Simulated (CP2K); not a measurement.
# HBr (hydrogen bromide) at PBE/TZV2P-MOLOPT-PBE-GTH (core potential)

Aim: the vertical ionisation energy of HBr (hydrogen bromide) at PBE/TZV2P-MOLOPT-PBE-GTH (core potential), from 2 runs. 

The results are computed with CP2K 2026.2.

4 further runs of the same task are left out: 2 that didn't finish, 2 set aside as unsound or not needed.

**Experimental background.**

NIST CCCBDB quotes, for the gas: dipole moment 0.83 D.

The runs below are set against these values where they give the same quantity.

### Step 1. The structure to begin with

HBr: 2 atoms, total charge 0, spin state singlet. As SMILES, `Br`. The shape is that of a PBE0-D4/def2-TZVP optimisation.

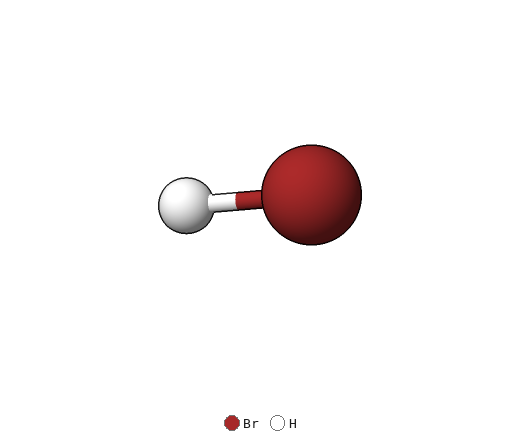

Viewed from a chosen angle; bromine red, hydrogen white.

### Step 2. The energy at PBE/TZV2P-MOLOPT-PBE-GTH (core potential)

job.inp reads:

```
&GLOBAL
    PROJECT job
    RUN_TYPE ENERGY
    PRINT_LEVEL MEDIUM
&END GLOBAL
&FORCE_EVAL
    METHOD QS
    &DFT
        BASIS_SET_FILE_NAME BASIS_MOLOPT_UZH
        POTENTIAL_FILE_NAME POTENTIAL_UZH
        CHARGE 0
        MULTIPLICITY 1
        &QS
            METHOD GPW
            EPS_DEFAULT 1.0E-10
        &END QS
        &MGRID
            CUTOFF 400
            REL_CUTOFF 50
            NGRIDS 4
        &END MGRID
        &POISSON
            PERIODIC NONE
            POISSON_SOLVER MULTIPOLE
        &END POISSON
        &SCF
            SCF_GUESS ATOMIC
            EPS_SCF 1.0E-06
            MAX_SCF 150
            ADDED_MOS 3
            &DIAGONALIZATION
                ALGORITHM STANDARD
            &END DIAGONALIZATION
            &MIXING
                METHOD PULAY_MIXING
                ALPHA 0.3
                NBUFFER 4
            &END MIXING
        &END SCF
        &XC
            &XC_FUNCTIONAL PBE
            &END XC_FUNCTIONAL
        &END XC
        &PRINT
            &MOMENTS
                PERIODIC F
                REFERENCE COM
                MAX_MOMENT 1
            &END MOMENTS
            &MO ON
                ENERGIES T
                OCCUPATION_NUMBERS T
                NDIGITS 6
                &EACH
                    QS_SCF 0
                &END EACH
                ADD_LAST NUMERIC
            &END MO
            &HIRSHFELD OFF
            &END HIRSHFELD
        &END PRINT
    &END DFT
    &SUBSYS
        &CELL
            ABC [angstrom] 8.2 7.4 7.6
            PERIODIC NONE
        &END CELL
        &COORD
            UNIT bohr
            Br    -1.1399206     0.4118847    -0.5764610
            H      1.1399206    -0.4118847     0.5764610
        &END COORD
        &TOPOLOGY
            &CENTER_COORDINATES
            &END CENTER_COORDINATES
        &END TOPOLOGY
        &KIND Br
            BASIS_SET TZV2P-MOLOPT-PBE-GTH-q7
            POTENTIAL GTH-PBE-q7
        &END KIND
        &KIND H
            BASIS_SET TZV2P-MOLOPT-PBE-GTH-q1
            POTENTIAL GTH-PBE-q1
        &END KIND
    &END SUBSYS
&END FORCE_EVAL
```

Launch:

```console
OMP_NUM_THREADS=1 cp2k.psmp -i job.inp -o job.out
```

Log:

```text
CP2K| version string:                                       CP2K version 2026.2
[...]
 GLOBAL| Method name                                                        CP2K
[...]
 GLOBAL| Run type                                                         ENERGY
[...]
 DFT| Spin restricted Kohn-Sham (RKS) calculation                            RKS
 DFT| Multiplicity                                                             1
[...]
 DFT| Charge                                                                   0
[...]
 FUNCTIONAL| PBE:
 QS| Method:                                                                 GPW
[...]
 QS| Density cutoff [a.u.]:                                                200.0
[...]
 QS| Relative density cutoff [a.u.]:                                        25.0
[...]
                             - Atoms:                                          2
[...]
                             - Spherical basis functions:                     43
[...]
 Number of electrons:                                                          8
[...]
     1 NoMix/Diag. 0.30E+00    0.4     0.68932847       -13.9517172986 -1.40E+01
[...]
    13 Pulay/Diag. 0.30E+00    0.5     0.00000030       -14.0122510640  1.08E-06
  *** SCF run converged in    13 steps ***
[...]
  Overlap energy of the core charge distribution:               0.00000166827832
  Self energy of the core charge distribution:                -29.02729177556634
  Core Hamiltonian energy:                                      6.63785061414002
  Hartree energy:                                              11.30724896770880
  Exchange-correlation energy:                                 -2.93006053852774
  Total energy:                                               -14.01225106396695
[...]
                     Mulliken Population Analysis
 #  Atom  Element  Kind  Atomic population                           Net charge
       1     Br       1          7.063331                             -0.063331
       2     H        2          0.936669                              0.063331
 # Total charge                              8.000000                  0.000000
[...]
  Dipole moment [Debye]
    X=  0.6802614E+00 Y= -0.2476145E+00 Z=  0.3457161E+00  Total=      0.8022394
 ENERGY| Total FORCE_EVAL ( QS ) energy [hartree]            -14.012251063966950
[...]
```

It took 6.6 s on 1 thread of Arm Neoverse V2, shared host; peak memory 0.57 GiB.

### Step 3. The doublet cation, same level

mol.inp reads:

```
&FORCE_EVAL
  METHOD QUICKSTEP
  &DFT
    BASIS_SET_FILE_NAME BASIS_MOLOPT_UZH
    POTENTIAL_FILE_NAME POTENTIAL_UZH
    CHARGE 1
    MULTIPLICITY 2
    LSD T
    &QS
      METHOD GPW
      EPS_DEFAULT 1.0E-10
    &END QS
    &MGRID
      CUTOFF 400
      REL_CUTOFF 50
      NGRIDS 4
    &END MGRID
    &POISSON
      PERIODIC NONE
      POISSON_SOLVER MULTIPOLE
    &END POISSON
    &SCF
      SCF_GUESS ATOMIC
      EPS_SCF 1.0E-06
      MAX_SCF 40
      &OT ON
        MINIMIZER CG
        PRECONDITIONER FULL_SINGLE_INVERSE
        LINESEARCH 3PNT
      &END OT
      &OUTER_SCF
        EPS_SCF 1.0E-06
        MAX_SCF 10
      &END OUTER_SCF
    &END SCF
    &XC
      &XC_FUNCTIONAL PBE
      &END XC_FUNCTIONAL
    &END XC
    &PRINT
      &MOMENTS
        PERIODIC F
        REFERENCE COM
        MAX_MOMENT 1
      &END MOMENTS
      &MO_CUBES
        NLUMO 5
        NHOMO -1
        WRITE_CUBE F
      &END MO_CUBES
      &HIRSHFELD OFF
      &END HIRSHFELD
    &END PRINT
  &END DFT
  &SUBSYS
    &CELL
      ABC [angstrom] 8.2 7.4 7.6
      PERIODIC NONE
    &END CELL
    &COORD
      Br     3.496780     3.917960     3.494950
      H      4.703220     3.482040     4.105050
    &END COORD
    &KIND Br
      BASIS_SET TZV2P-MOLOPT-PBE-GTH-q7
      POTENTIAL GTH-PBE-q7
    &END KIND
    &KIND H
      BASIS_SET TZV2P-MOLOPT-PBE-GTH-q1
      POTENTIAL GTH-PBE-q1
    &END KIND
  &END SUBSYS
&END FORCE_EVAL

&GLOBAL
  PROJECT_NAME mol
  RUN_TYPE ENERGY
  PRINT_LEVEL MEDIUM
&END GLOBAL
```

Launch:

```console
OMP_NUM_THREADS=1 cp2k.psmp -i mol.inp > mol.out 2>&1
```

Log:

```text
CP2K| version string:                                       CP2K version 2026.2
[...]
 GLOBAL| Method name                                                        CP2K
[...]
 GLOBAL| Run type                                                         ENERGY
[...]
 DFT| Spin unrestricted (spin-polarized) Kohn-Sham calculation               UKS
 DFT| Multiplicity                                                             2
[...]
 DFT| Charge                                                                   1
[...]
 FUNCTIONAL| PBE:
 QS| Method:                                                                 GPW
[...]
 QS| Density cutoff [a.u.]:                                                200.0
[...]
 QS| Relative density cutoff [a.u.]:                                        25.0
[...]
                             - Atoms:                                          2
[...]
                             - Spherical basis functions:                     43
[...]
 Number of electrons:                                                          4
[...]
     1 OT CG       0.64E-01    0.7     0.11393120       -13.1305420792 -1.31E+01
[...]
    36 OT CG       0.22E+00    0.7     0.00000055       -13.5858189916 -8.82E-11
  *** SCF run converged in    36 steps ***
[...]
  Overlap energy of the core charge distribution:               0.00000166827891
  Self energy of the core charge distribution:                -29.02729177556634
  Core Hamiltonian energy:                                      6.38591639534812
  Hartree energy:                                              11.69269350585356
  Exchange-correlation energy:                                 -2.63713878553266
  Total energy:                                               -13.58581899161841
[...]
                     Mulliken Population Analysis
 #  Atom  Element  Kind  Atomic population (alpha,beta) Net charge  Spin moment
       1     Br       1         3.576153     2.582519     0.841328     0.993635
       2     H        2         0.423847     0.417481     0.158672     0.006365
 # Total charge and spin        4.000000     3.000000     1.000000     1.000000
[...]
  Dipole moment [Debye]
    X=  0.1209889E+01 Y= -0.4384351E+00 Z=  0.6128423E+00  Total=      1.4253538
[...]
 HOMO - LUMO gap [eV] :    0.464901
 ENERGY| Total FORCE_EVAL ( QS ) energy [hartree]            -13.585818991618414
[...]
```

Run time: 2 min. Hardware: 1 thread of Arm Neoverse V2, shared host; peak memory 0.53 GiB.

### Step 4. What came out

Level: PBE/TZV2P-MOLOPT-PBE-GTH (core potential).

| quantity | value |
| --- | --- |
| singlet HBr: total energy | -14.01225 Eh |
| singlet HBr: dipole moment | 0.80 D |
| singlet HBr: HOMO energy | -7.34 eV |
| singlet HBr: LUMO energy | -0.92 eV |
| singlet HBr: HOMO–LUMO gap | 6.41 eV |
| doublet cation: total energy | -13.58582 Eh |
| doublet cation: HOMO energy (highest over α and β) | -16.22 eV |
| doublet cation: LUMO energy (lowest over α and β) | -15.75 eV |
| doublet cation: ⟨S²⟩ | 0.753 |
| vertical ionisation energy (to the doublet cation) | 11.604 eV |

The vertical ionisation energy comes to 11.60 eV (1120 kJ/mol). The negative HOMO energy of the first species, 7.34 eV, lies 4.27 eV below that difference. At PBE/TZV2P-MOLOPT-PBE-GTH: The measured dipole moment is 0.83 D (NIST CCCBDB); the computed value is 0.03 D (3 %) too low.
